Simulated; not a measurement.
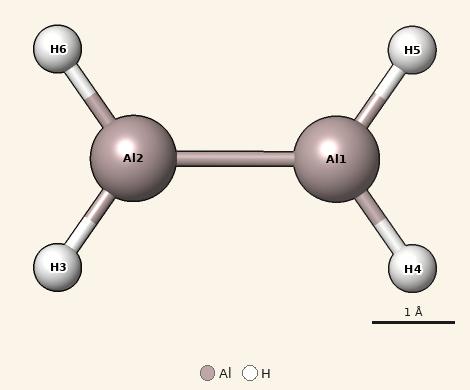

The input geometry (ball-and-stick view, seen on its broad side; atoms are numbered from 1 in the order of the input). Sticks mark near contacts.

Molecular dynamics of Al2H4 (charge −1)

- system: Al2H4, charge −1, multiplicity 2
- method: UKS revPBE/6-31G*

The geometry comes from this level: r2SCAN-D4/def2-TZVPD. Figures and captions count atoms from 1; the log counts them from 0 in places.

### The input
```yaml
crystal:
  periodic: [false, false, false]
  atoms:
    - {symbol: Al, position_ang: [-1.110870, -0.561061, -0.036084]}
    - {symbol: Al, position_ang: [1.110982, 0.560913, 0.035510]}
    - {symbol: H, position_ang: [2.039772, 0.869748, -1.264950]}
    - {symbol: H, position_ang: [-1.843449, -1.095311, -1.387385]}
    - {symbol: H, position_ang: [-2.039435, -0.867780, 1.265105]}
    - {symbol: H, position_ang: [1.843011, 1.093501, 1.387804]}
basis:
  gaussian: {orbitals: "6-31G*"}
total_charge: -1
magnetization: {spin_polarized: true, initial_magnetization: 1}
hamiltonian: {xc: {name: revPBE}}
md: {timestep: 2 fs, n_steps: 15, ensemble: nve, temperature: 700, initial_velocities: maxwell_boltzmann, seed: 770}
scf: {omitted_lower_state_checks: [starts]}
```

Machine: 4 threads of Arm Neoverse V1, 95 GiB of memory available, shared host.

Command:
```bash
dft run in.yaml --threads 4 --pin off --events-out ev --progress --plain --max-ram 3916MiB
```

### Output
```
Functional definition: revPBE
  name "revPBE"
  cite "Zhang & Yang, Phys. Rev. Lett. 80, 890 (1998) doi:10.1103/PhysRevLett.80.890"
  cite "Perdew, Burke & Ernzerhof, Phys. Rev. Lett. 77, 3865 (1996) doi:10.1103/PhysRevLett.77.3865"
  parameter kappa = 1.245
  parameter beta = 0.06672455060314922
  exchange = pbe_x(kappa = kappa, mu = beta*pi^2/3)
  correlation = pbe_c(beta = beta)
these checks for a lower state are left out or cut short: starts
592 factors; their error is unknown
mean field evaluation 1: about -13254.3756 eV, gradient 9.4e0 eV
mean field evaluation 2: about -13254.7485 eV, gradient 6.6e0 eV
mean field evaluation 4: about -13255.1900 eV, gradient 1.0e-1 eV
mean field evaluation 8: about -13255.1741 eV, gradient 6.7e-3 eV
mean field -13255.17407512 eV, -487.1186625811 hartree, gradient 5.6e-5 eV, S^2 0.753742; 0 other end points of the search recorded, 0 dependent functions left out
the calculation of the forces begins
reference -13255.17413721 eV, -487.1186648627 hartree; 16, 15 occupied and 30, 31 virtual orbitals, 592 factors
md step     0: t =     0.00 fs  T =   700.0 K  F+E_penalty+E_count = -13255.17407512 eV  E_kin = 0.361928 eV  conserved = -13254.81214713 eV  (23 SCF iters)
these checks for a lower state are left out or cut short: starts, cluster_reference, orbital_swaps, neighbouring_geometries, increment
592 factors; their error is unknown
mean field evaluation 16: about -13255.0997 eV, gradient 2.3e-2 eV
mean field -13255.08368961 eV, -487.1153409746 hartree, gradient 1.4e-5 eV, S^2 0.753736; 0 other end points of the search recorded, 0 dependent functions left out
[... from here on the field's lines of each further geometry are left out, up to the last ...]
md step     1: t =     2.00 fs  T =   540.0 K  F+E_penalty+E_count = -13255.08368961 eV  E_kin = 0.279220 eV  conserved = -13254.80446938 eV  (29 SCF iters)
md step     2: t =     4.00 fs  T =   371.0 K  F+E_penalty+E_count = -13254.98306936 eV  E_kin = 0.191801 eV  conserved = -13254.79126787 eV  (29 SCF iters)
md step     3: t =     6.00 fs  T =   441.4 K  F+E_penalty+E_count = -13255.03376632 eV  E_kin = 0.228205 eV  conserved = -13254.80556085 eV  (29 SCF iters)
md step     4: t =     8.00 fs  T =   492.5 K  F+E_penalty+E_count = -13255.06310166 eV  E_kin = 0.254641 eV  conserved = -13254.80846084 eV  (29 SCF iters)
md step     5: t =    10.00 fs  T =   378.5 K  F+E_penalty+E_count = -13254.99793284 eV  E_kin = 0.195694 eV  conserved = -13254.80223873 eV  (28 SCF iters)
md step     6: t =    12.00 fs  T =   221.1 K  F+E_penalty+E_count = -13254.91313996 eV  E_kin = 0.114293 eV  conserved = -13254.79884661 eV  (30 SCF iters)
md step     7: t =    14.00 fs  T =   128.9 K  F+E_penalty+E_count = -13254.86379447 eV  E_kin = 0.066630 eV  conserved = -13254.79716464 eV  (29 SCF iters)
md step     8: t =    16.00 fs  T =   156.3 K  F+E_penalty+E_count = -13254.87792804 eV  E_kin = 0.080792 eV  conserved = -13254.79713625 eV  (29 SCF iters)
md step     9: t =    18.00 fs  T =   284.7 K  F+E_penalty+E_count = -13254.95034592 eV  E_kin = 0.147178 eV  conserved = -13254.80316838 eV  (28 SCF iters)
md step    10: t =    20.00 fs  T =   348.7 K  F+E_penalty+E_count = -13254.99164646 eV  E_kin = 0.180268 eV  conserved = -13254.81137811 eV  (29 SCF iters)
md step    11: t =    22.00 fs  T =   205.9 K  F+E_penalty+E_count = -13254.90895853 eV  E_kin = 0.106437 eV  conserved = -13254.80252143 eV  (28 SCF iters)
md step    12: t =    24.00 fs  T =   105.5 K  F+E_penalty+E_count = -13254.84546555 eV  E_kin = 0.054534 eV  conserved = -13254.79093173 eV  (28 SCF iters)
md step    13: t =    26.00 fs  T =   264.4 K  F+E_penalty+E_count = -13254.94236328 eV  E_kin = 0.136702 eV  conserved = -13254.80566146 eV  (29 SCF iters)
md step    14: t =    28.00 fs  T =   403.4 K  F+E_penalty+E_count = -13255.01662453 eV  E_kin = 0.208594 eV  conserved = -13254.80803096 eV  (29 SCF iters)
the calculation of the forces begins
reference -13255.00098024 eV, -487.1123014615 hartree; 16, 15 occupied and 30, 31 virtual orbitals, 592 factors
these checks for a lower state are left out or cut short: starts
592 factors; their error is unknown
mean field -13255.00091691 eV, -487.1122991341 hartree, gradient 9.2e-6 eV, S^2 0.754270; 0 other end points of the search recorded, 0 dependent functions left out
the calculation of the forces begins
reference -13255.00098024 eV, -487.1123014615 hartree; 16, 15 occupied and 30, 31 virtual orbitals, 592 factors
md step    15: t =    30.00 fs  T =   383.9 K  F+E_penalty+E_count = -13255.00091691 eV  E_kin = 0.198470 eV  conserved = -13254.80244670 eV  (14 SCF iters)
```

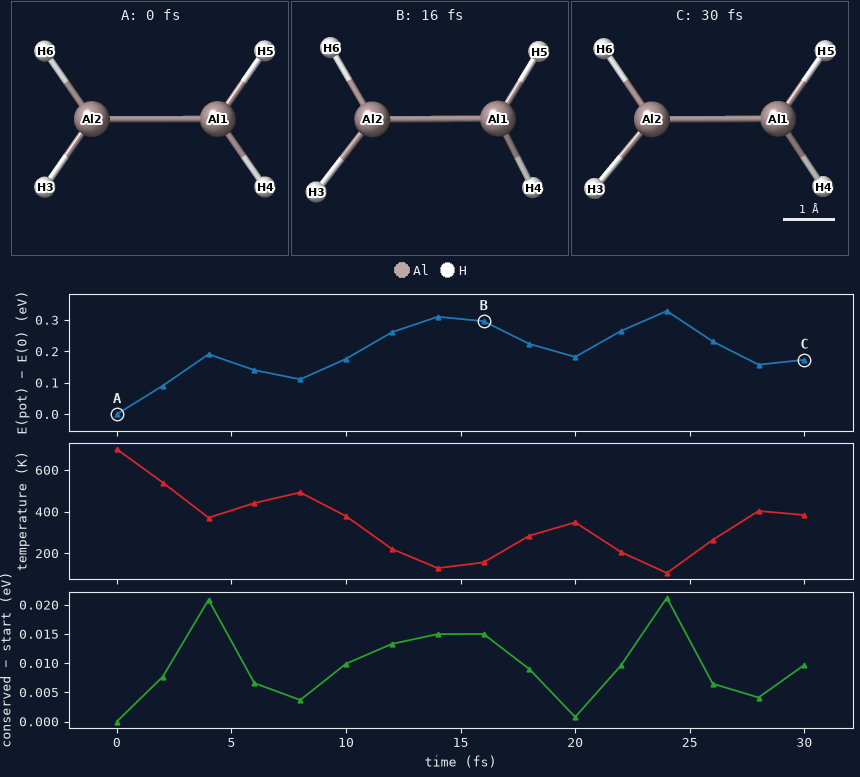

Frames of the molecular dynamics (ball-and-stick, seen on its broad side) above the curves, on which the letters mark them. The trajectory kept here has 16 frames over 30 fs. The temperature starts at 700 K, ranges from 105 to 700 K and averages 269 K over the second half. The potential energy ends 0.173 eV above its first value. The conserved quantity stays within 0.021 eV. After an unweighted best fit of the last frame on the first, the root-mean-square displacement is 0.16 Å.

```
Total energy: -13255.00098024 eV, -487.1123014615 hartree
Atom 0 at    -1.127920    -0.538587    -0.034074 Å, force    -0.285478    -0.755294    -0.166834 eV/Å
Atom 1 at     1.106864     0.572148     0.029184 Å, force     1.070975     0.018251    -0.284397 eV/Å
Atom 2 at     2.267755     0.803857    -1.274494 Å, force    -0.737846    -0.036515     0.596466 eV/Å
Atom 3 at    -1.692624    -1.430863    -1.351546 Å, force     0.075657     0.384983     0.181897 eV/Å
Atom 4 at    -1.950836    -1.144516     1.288697 Å, force     0.106189     0.294959    -0.102649 eV/Å
Atom 5 at     1.942217     0.869376     1.453439 Å, force    -0.229496     0.093616    -0.224485 eV/Å
Dipole moment:    -0.079643     0.140658     0.014605 e Å
Checks for a lower state left out: starts
```

### Trajectory as extended XYZ (Å, eV, eV/Å), 16 frames, from step=0 to step=15
```
6
Properties=species:S:1:pos:R:3:forces:R:3 step=0 time_fs=0.0 energy=-13255.17408 temperature=700.0
Al   -1.1109   -0.5611   -0.0361    0.0396   0.0200   0.0080
Al    1.1110    0.5609    0.0355   -0.0399  -0.0198  -0.0072
H     2.0398    0.8697   -1.2650    0.1337   0.0453  -0.1748
H    -1.8434   -1.0953   -1.3874   -0.1069  -0.0760  -0.1859
H    -2.0394   -0.8678    1.2651   -0.1334  -0.0456   0.1743
H     1.8430    1.0935    1.3878    0.1068   0.0761   0.1856
6
Properties=species:S:1:pos:R:3:forces:R:3 step=1 time_fs=2.0 energy=-13255.08369 temperature=540.0
Al   -1.1118   -0.5565   -0.0350   -0.1360  -0.1426   0.0488
Al    1.1106    0.5637    0.0301   -0.7991  -0.2737   1.1608
H     2.0022    0.8123   -1.1843    0.9372   0.3014  -1.2613
H    -1.7893   -1.1392   -1.4255   -0.0787   0.0098   0.0831
H    -2.0158   -0.9079    1.3118   -0.0113   0.0145  -0.1529
H     1.8393    1.0380    1.4141    0.0879   0.0905   0.1215
6
Properties=species:S:1:pos:R:3:forces:R:3 step=2 time_fs=4.0 energy=-13254.98307 temperature=371.0
Al   -1.1129   -0.5521   -0.0339   -0.2689  -0.3140   0.0386
Al    1.1090    0.5661    0.0265   -1.1294  -0.3365   1.8181
H     2.0005    0.7664   -1.1519    1.3376   0.3812  -1.7472
H    -1.7382   -1.1827   -1.4604   -0.0542   0.1044   0.3338
H    -1.9927   -0.9476    1.3527    0.0801   0.0793  -0.4160
H     1.8389    0.9859    1.4450    0.0348   0.0856  -0.0274
6
Properties=species:S:1:pos:R:3:forces:R:3 step=3 time_fs=6.0 energy=-13255.03377 temperature=441.4
Al   -1.1144   -0.5482   -0.0328   -0.3091  -0.4449  -0.0151
Al    1.1058    0.5680    0.0254   -0.5250  -0.1995   1.2555
H     2.0501    0.7351   -1.1864    0.7928   0.2522  -0.9866
H    -1.6892   -1.2223   -1.4825   -0.0567   0.1767   0.4906
H    -1.9665   -0.9841    1.3776    0.1129   0.1293  -0.5490
H     1.8398    0.9372    1.4749   -0.0148   0.0863  -0.1954
6
Properties=species:S:1:pos:R:3:forces:R:3 step=4 time_fs=8.0 energy=-13255.06310 temperature=492.5
Al   -1.1164   -0.5450   -0.0316   -0.2490  -0.5013  -0.0950
Al    1.1018    0.5697    0.0260    0.3231  -0.0830   0.3480
H     2.1299    0.7134   -1.2587   -0.0268   0.1264   0.0729
H    -1.6424   -1.2550   -1.4858   -0.0914   0.2055   0.5197
H    -1.9359   -1.0158    1.3816    0.0799   0.1488  -0.5317
H     1.8402    0.8917    1.4973   -0.0358   0.1035  -0.3140
6
Properties=species:S:1:pos:R:3:forces:R:3 step=5 time_fs=10.0 energy=-13254.99793 temperature=378.5
Al   -1.1187   -0.5424   -0.0306   -0.0927  -0.4558  -0.1859
Al    1.0984    0.5712    0.0272    0.8518  -0.0572  -0.2471
H     2.2088    0.6966   -1.3282   -0.5638   0.0763   0.7288
H    -1.5990   -1.2799   -1.4692   -0.1559   0.1760   0.4089
H    -1.9023   -1.0417    1.3651   -0.0200   0.1245  -0.3611
H     1.8392    0.8502    1.5077   -0.0195   0.1362  -0.3436
6
Properties=species:S:1:pos:R:3:forces:R:3 step=6 time_fs=12.0 energy=-13254.91314 temperature=221.1
Al   -1.1211   -0.5405   -0.0299    0.1409  -0.2977  -0.2682
Al    1.0961    0.5726    0.0281    1.0611  -0.0844  -0.5673
H     2.2661    0.6827   -1.3697   -0.8155   0.0699   1.0062
H    -1.5616   -1.2981   -1.4370   -0.2422   0.0822   0.1665
H    -1.8695   -1.0628    1.3349   -0.1748   0.0524  -0.0603
H     1.8375    0.8139    1.5049    0.0304   0.1775  -0.2770
6
Properties=species:S:1:pos:R:3:forces:R:3 step=7 time_fs=14.0 energy=-13254.86379 temperature=128.9
Al   -1.1234   -0.5390   -0.0295    0.3894  -0.0702  -0.3044
Al    1.0954    0.5740    0.0281    1.0657  -0.1317  -0.7375
H     2.2921    0.6715   -1.3728   -0.8854   0.0812   1.0468
H    -1.5335   -1.3131   -1.3984   -0.3313  -0.0553  -0.1498
H    -1.8433   -1.0820    1.3023   -0.3381  -0.0427   0.2783
H     1.8369    0.7844    1.4915    0.0996   0.2187  -0.1334
6
Properties=species:S:1:pos:R:3:forces:R:3 step=8 time_fs=16.0 energy=-13254.87793 temperature=156.3
Al   -1.1250   -0.5376   -0.0296    0.5379   0.0971  -0.2538
Al    1.0961    0.5751    0.0271    0.9216  -0.1839  -0.7575
H     2.2843    0.6634   -1.3358   -0.8056   0.1018   0.8949
H    -1.5181   -1.3303   -1.3655   -0.3894  -0.1701  -0.4082
H    -1.8301   -1.1028    1.2804   -0.4256  -0.0957   0.4836
H     1.8401    0.7633    1.4731    0.1611   0.2508   0.0409
6
Properties=species:S:1:pos:R:3:forces:R:3 step=9 time_fs=18.0 energy=-13254.95035 temperature=284.7
Al   -1.1259   -0.5361   -0.0300    0.4916   0.0574  -0.1340
Al    1.0982    0.5760    0.0250    0.5984  -0.2371  -0.4938
H     2.2456    0.6592   -1.2645   -0.5118   0.1344   0.4831
H    -1.5176   -1.3539   -1.3483   -0.3823  -0.1744  -0.4628
H    -1.8332   -1.1272    1.2770   -0.3756  -0.0467   0.4276
H     1.8495    0.7517    1.4561    0.1796   0.2663   0.1799
6
Properties=species:S:1:pos:R:3:forces:R:3 step=10 time_fs=20.0 energy=-13254.99165 temperature=348.7
Al   -1.1261   -0.5345   -0.0307    0.2742  -0.1997  -0.0254
Al    1.1012    0.5765    0.0222   -0.0057  -0.2979   0.2364
H     2.1873    0.6602   -1.1747    0.1222   0.1908  -0.3120
H    -1.5317   -1.3842   -1.3488   -0.3049  -0.0437  -0.2941
H    -1.8507   -1.1535    1.2900   -0.2175   0.0895   0.1681
H     1.8658    0.7504    1.4461    0.1317   0.2610   0.2269
6
Properties=species:S:1:pos:R:3:forces:R:3 step=11 time_fs=22.0 energy=-13254.90896 temperature=205.9
Al   -1.1260   -0.5332   -0.0313   -0.0010  -0.5368   0.0208
Al    1.1041    0.5766    0.0197   -0.8051  -0.3710   1.3145
H     2.1337    0.6684   -1.0969    1.0020   0.2756  -1.3530
H    -1.5575   -1.4162   -1.3605   -0.1882   0.1543  -0.0270
H    -1.8765   -1.1763    1.3094   -0.0354   0.2416  -0.1241
H     1.8871    0.7591    1.4448    0.0277   0.2363   0.1688
6
Properties=species:S:1:pos:R:3:forces:R:3 step=12 time_fs=24.0 energy=-13254.84547 temperature=105.5
Al   -1.1258   -0.5327   -0.0320   -0.2368  -0.8121   0.0104
Al    1.1059    0.5762    0.0191   -1.0472  -0.3990   1.8359
H     2.1185    0.6872   -1.0708    1.3380   0.3261  -1.7608
H    -1.5905   -1.4423   -1.3733   -0.0697   0.3330   0.2016
H    -1.9037   -1.1899    1.3240    0.1089   0.3534  -0.3251
H     1.9095    0.7768    1.4499   -0.0932   0.1987   0.0380
6
Properties=species:S:1:pos:R:3:forces:R:3 step=13 time_fs=26.0 energy=-13254.94236 temperature=264.4
Al   -1.1259   -0.5333   -0.0326   -0.3826  -0.9533  -0.0352
Al    1.1062    0.5752    0.0211   -0.2920  -0.2966   1.2319
H     2.1545    0.7185   -1.1122    0.6514   0.2488  -1.0217
H    -1.6262   -1.4557   -1.3784    0.0248   0.4419   0.3234
H    -1.9266   -1.1899    1.3262    0.1889   0.4023  -0.3907
H     1.9283    0.8021    1.4565   -0.1906   0.1569  -0.1077
6
Properties=species:S:1:pos:R:3:forces:R:3 step=14 time_fs=28.0 energy=-13255.01663 temperature=403.4
Al   -1.1266   -0.5353   -0.0333   -0.4069  -0.9354  -0.0990
Al    1.1061    0.5737    0.0249    0.6006  -0.1246   0.3365
H     2.2154    0.7593   -1.1927   -0.2236   0.0975  -0.0330
H    -1.6609   -1.4521   -1.3710    0.0780   0.4610   0.3178
H    -1.9424   -1.1745    1.3135    0.1909   0.3820  -0.3144
H     1.9399    0.8335    1.4589   -0.2391   0.1194  -0.2079
6
Properties=species:S:1:pos:R:3:forces:R:3 step=15 time_fs=30.0 energy=-13255.00092 temperature=383.9
Al   -1.1279   -0.5386   -0.0341   -0.2855  -0.7553  -0.1668
Al    1.1069    0.5721    0.0292    1.0710   0.0183  -0.2844
H     2.2678    0.8039   -1.2745   -0.7378  -0.0365   0.5965
H    -1.6926   -1.4309   -1.3515    0.0757   0.3850   0.1819
H    -1.9508   -1.1445    1.2887    0.1062   0.2950  -0.1026
H     1.9422    0.8694    1.4534   -0.2295   0.0936  -0.2245
```

### Results in brief

| quantity | value |
| --- | --- |
| outcome | finished |
| mean temperature over the second half | 269 K |
| trajectory | 15 steps, 30 fs |
| ensemble | nve |
| temperature in the input | 700 K |
| time step | 2 fs |
| potential energy (last step) | −13255.0010 eV |
| ⟨S²⟩ (last step) | 0.754 |
| SCF solution under orbital rotations (last step) | stable |
| largest force (length of the vector) (last step) | 1.108 eV/Å |
| wall time | 9 s (CPU time 32 s) |
| peak memory | 0.14 GiB |

### Remarks

So short a trajectory is not equilibrated.
